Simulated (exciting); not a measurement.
# Core excitons at the Rb L₃ edge of RbAsF6, part 2 of 2

Aim: the Rb L₃ absorption edge of RbAsF6 with the electron–hole interaction treated explicitly, and what each term of the kernel does.

exciting sodium; X-ray absorption, core-level Bethe-Salpeter equation, exchange and statically screened direct term, Tamm-Dancoff, all-electron LAPW+lo LDA.

So far. Step 5 (Independent particles): Maxima (height): 7.8 eV (0.40), 11.6 eV (0.15), 13.6 eV (0.15), 16.2 eV (0.16) and 21.3 eV (0.21). Against the singlet run the r.m.s. difference is 98 %. Moving the earlier curve by +6.6 eV leaves 52 %. The highest maximum lies at 7.8 eV (0.40), against 1.0 eV (1.00). Step 6 (Exchange alone): Maxima (height): 7.8 eV (0.40), 11.6 eV (0.15), 13.6 eV (0.15), 16.2 eV (0.16) and 21.3 eV (0.21). The spectrum is that of the independent-particle run within 1 %.

## 8. Coarser mesh

Changed against the first singlet run: k mesh from 2×2×2 to 1×1×1.

input.xml reads:

```
<input>
  <title>RbAsF6</title>
  <structure speciespath="." autormt="false" epslat="1.0e-5">
    <crystal>
      <basevect>7.0249790150 4.0558735253 4.6787359265</basevect>
      <basevect>-7.0249790150 4.0558735253 4.6787359265</basevect>
      <basevect>0.0000000000 -8.1117470506 4.6787359265</basevect>
    </crystal>
    <species speciesfile="Rb.xml" rmt="2.040">
      <atom coord="0.5000000000 0.5000000000 0.5000000000"/>
    </species>
    <species speciesfile="As.xml" rmt="1.855">
      <atom coord="0.0000000000 0.0000000000 0.0000000000"/>
    </species>
    <species speciesfile="F.xml" rmt="1.345">
      <atom coord="0.7120121400 0.7996116400 0.0774148000"/>
      <atom coord="0.9225852000 0.2879878600 0.2003883600"/>
      <atom coord="0.2003883600 0.9225852000 0.2879878600"/>
      <atom coord="0.2879878600 0.2003883600 0.9225852000"/>
      <atom coord="0.7996116400 0.0774148000 0.7120121400"/>
      <atom coord="0.0774148000 0.7120121400 0.7996116400"/>
    </species>
  </structure>
  <groundstate do="skip" xctype="LDA_PW" ngridk="3 3 3" rgkmax="6.5" gmaxvr="14" nempty="8" swidth="0.001" maxscl="100" epsengy="1e-5"/>
  <xs xstype="BSE" ngridk="1 1 1" ngridq="1 1 1" vkloff="0.097 0.273 0.493" rgkmax="6.5" nempty="49" gqmax="3" lmaxapwwf="5" lmaxemat="3" broad="0.02352" tevout="true">
    <energywindow intv="64.014 65.631" points="439"/>
    <screening screentype="full" nempty="78"/>
    <BSE xas="true" xasspecies="1" xasatom="1" xasedge="L3" bsetype="singlet" nstlxas="1 45"/>
    <qpointset>
      <qpoint>0 0 0</qpoint>
    </qpointset>
    <plan>
      <doonly task="xsgeneigvec"/>
      <doonly task="writepmatxs"/>
      <doonly task="scrgeneigvec"/>
      <doonly task="scrwritepmat"/>
      <doonly task="screen"/>
      <doonly task="scrcoulint"/>
    </plan>
  </xs>
</input>
```

input.xml for the exchange start (cutoff and plan only) reads:

```
  gqmax="2"
  <plan>
    <doonly task="exccoulint"/>
  </plan>
```

input.xml for the last start (plan only) reads:

```
  <plan>
    <doonly task="bse"/>
  </plan>
```

Started as:

```console
$ OMP_NUM_THREADS=4 exciting
$ OMP_NUM_THREADS=4 exciting
$ OMP_NUM_THREADS=4 exciting
```

Numbers of over 12 decimals in the logs are rounded to 6 here.

The program printed:

```text
| EXCITING SODIUM started for task xsgeneigvec ( 301)                          =
One-shot GS runs for BSE calculations
One-shot GS runs for k+qmt/2 grids
Info(xsgeneigvec): Generating eigenvectors for Q-point      1
Info(xsgeneigvec): Generation of eigenvectors finished
| EXCITING SODIUM started for task writepmatxs ( 320)                          =
Info(writepmatxs): Momentum matrix elements finished
| EXCITING SODIUM started for task scrgeneigvec ( 401)                         =
One-shot GS runs for BSE calculations
One-shot GS runs for k+qmt/2 grids
[...]
Info(setup_bse_block): Setting up RR part of hamiltonian
Info(setup_bse_block): Singlet spin state
Info(bse): Diagonalizing RR Hamiltonian (TDA)
Info(bse): Invoking Lapack routine ZHEEVR
       180 eigen solutions found in the interval:
         i1=       1 i2=     180
Info(bse): Writing excition energies and oscillator strengths to text file.
Info(makespectrum_dist): Making spectrum using formula for coupling with time reversed AR basis.
Info(makespectrum_dist): Using formalism for vanishing momentum transfer.
Info(writederived): Writing quantities derived from the macroscopic dielectric function.
Info(bselauncher): Spectrum finished for iqmt=  1
Info(bselauncher): All done for BSE type singlet
```

Wall time 2 min (4 threads of Intel Xeon at 2.70GHz, shared host).

These settings are cheaper. Against the singlet run the r.m.s. difference is 26 %. The highest maximum lies at 1.3 eV (0.79), against 1.0 eV (1.00). The first bright state moves from 0.78 to 0.38 eV. The lowest bare transition of this run lies at 0.88 eV, against 0.45. A coarse mesh samples few band energies, and it inflates the long-range part of the attraction.

| E (eV) | first run | this run |
| --- | --- | --- |
| -4.0 | 0.02 | 0.02 |
| -3.0 | 0.03 | 0.03 |
| -2.0 | 0.06 | 0.05 |
| -1.0 | 0.13 | 0.09 |
| 0.0 | 0.33 | 0.27 |
| 1.0 | 0.99 | 0.74 |
| 2.0 | 0.37 | 0.57 |
| 3.0 | 0.14 | 0.20 |
| 4.0 | 0.12 | 0.14 |
| 5.0 | 0.11 | 0.08 |
| 6.0 | 0.08 | 0.07 |
| 7.0 | 0.07 | 0.09 |
| 8.0 | 0.09 | 0.08 |
| 9.0 | 0.13 | 0.11 |
| 10.0 | 0.09 | 0.19 |
| 11.0 | 0.11 | 0.11 |
| 12.0 | 0.11 | 0.13 |
| 13.0 | 0.12 | 0.15 |
| 14.0 | 0.13 | 0.10 |
| 15.0 | 0.12 | 0.09 |
| 16.0 | 0.12 | 0.11 |
| 17.0 | 0.13 | 0.10 |
| 18.0 | 0.12 | 0.13 |
| 19.0 | 0.14 | 0.18 |
| 20.0 | 0.13 | 0.15 |
| 21.0 | 0.12 | 0.09 |
| 22.0 | 0.09 | 0.06 |

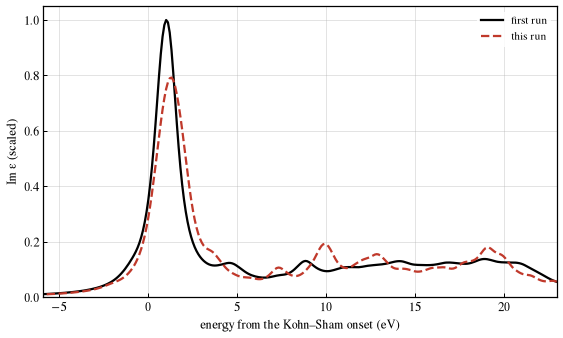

This run beside the first singlet run.

## 9. The levels of theory side by side

| level | curve passes 0.15 (eV) | highest maximum (eV) | its height |
| --- | --- | --- | --- |
| IP | 5.3 | 7.8 | 0.40 |
| RPA | 5.3 | 7.8 | 0.40 |
| singlet | -0.8 | 1.0 | 1.00 |

| E (eV) | IP | RPA | singlet |
| --- | --- | --- | --- |
| -4.0 | 0.00 | 0.00 | 0.02 |
| -3.0 | 0.00 | 0.00 | 0.03 |
| -2.0 | 0.01 | 0.01 | 0.06 |
| -1.0 | 0.01 | 0.01 | 0.13 |
| 0.0 | 0.01 | 0.01 | 0.33 |
| 1.0 | 0.01 | 0.01 | 0.99 |
| 2.0 | 0.02 | 0.02 | 0.37 |
| 3.0 | 0.02 | 0.02 | 0.14 |
| 4.0 | 0.05 | 0.05 | 0.12 |
| 5.0 | 0.11 | 0.11 | 0.11 |
| 6.0 | 0.24 | 0.24 | 0.08 |
| 7.0 | 0.33 | 0.33 | 0.07 |
| 8.0 | 0.39 | 0.39 | 0.09 |
| 9.0 | 0.22 | 0.22 | 0.13 |
| 10.0 | 0.13 | 0.13 | 0.09 |
| 11.0 | 0.13 | 0.13 | 0.11 |
| 12.0 | 0.15 | 0.15 | 0.11 |
| 13.0 | 0.14 | 0.14 | 0.12 |
| 14.0 | 0.14 | 0.14 | 0.13 |
| 15.0 | 0.14 | 0.14 | 0.12 |
| 16.0 | 0.15 | 0.15 | 0.12 |
| 17.0 | 0.14 | 0.14 | 0.13 |
| 18.0 | 0.15 | 0.15 | 0.12 |
| 19.0 | 0.15 | 0.15 | 0.14 |
| 20.0 | 0.16 | 0.16 | 0.13 |
| 21.0 | 0.20 | 0.20 | 0.12 |
| 22.0 | 0.20 | 0.20 | 0.09 |

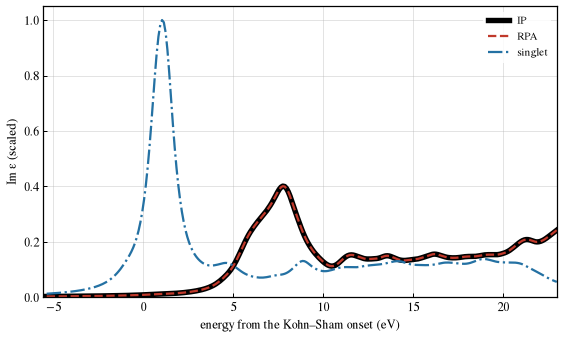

The spectrum at each level.

## 10. Outcome

```json
{
 "absorber and edge": "Rb L₃, atom 1",
 "surroundings": "6 F at 2.94 Å and 6 F at 3.05 Å (distorted cuboctahedral, site symmetry -3)",
 "first bright state": "0.78 eV from the Kohn–Sham onset, on this mesh",
 "highest maximum": "1.0 eV",
 "cost of the BSE run": "8.3 min on 4 MPI ranks of Intel Xeon at 2.70GHz, shared host; the last task ran on as many threads"
}
```

Is a core exciton bound? No bright one: the first bright state (over 5 % of the brightest) lies at 0.78 eV from the Kohn–Sham onset and at 0.34 eV from the lowest bare transition of its own mesh; weaker or dark states reach down to -1.41 eV. Changing the half width (eV) from 0.64 to 1.92 alters the spectrum by 49 % r.m.s. Exchange alone changes the independent-particle spectrum by 0.1 % r.m.s. With 8 k points the binding energies are rough, and fine structure above the first lines is partly noise of the mesh. Exchange and the short-range direct term aren't converged in the kernel cutoff. The zero comes from the unshifted 3×3×3 ground-state mesh; it is exact only where the band minimum lies on that mesh. The conduction states carry no spin here, so the exchange coupling to the spinor core hole is only partly held. This core level is treated alone, with no coupling to its spin–orbit partner. The Kohn–Sham onset, 1754 eV, is no photon energy (tabulated edge of the element: 1804 eV): the scale needs a rigid shift. Bands and screening come from semilocal DFT, whose small gap overscreens. Vibrations and energy-dependent lifetimes are left out. The structure is a Materials Project entry, computed there, and may be a hypothetical form.

[Banner, clock and machine lines of the logs are left out without a mark of their own.]

[Logs are printed without paths, hosts, clocks, repeated set-up lines and the standing remarks that a program may print on its own settings, such as how far it seeks lower states.]

[Hosts, paths, dates, database ids (printed as entryN), source tags and the programs' standing remarks are cut or masked in the printed files.]
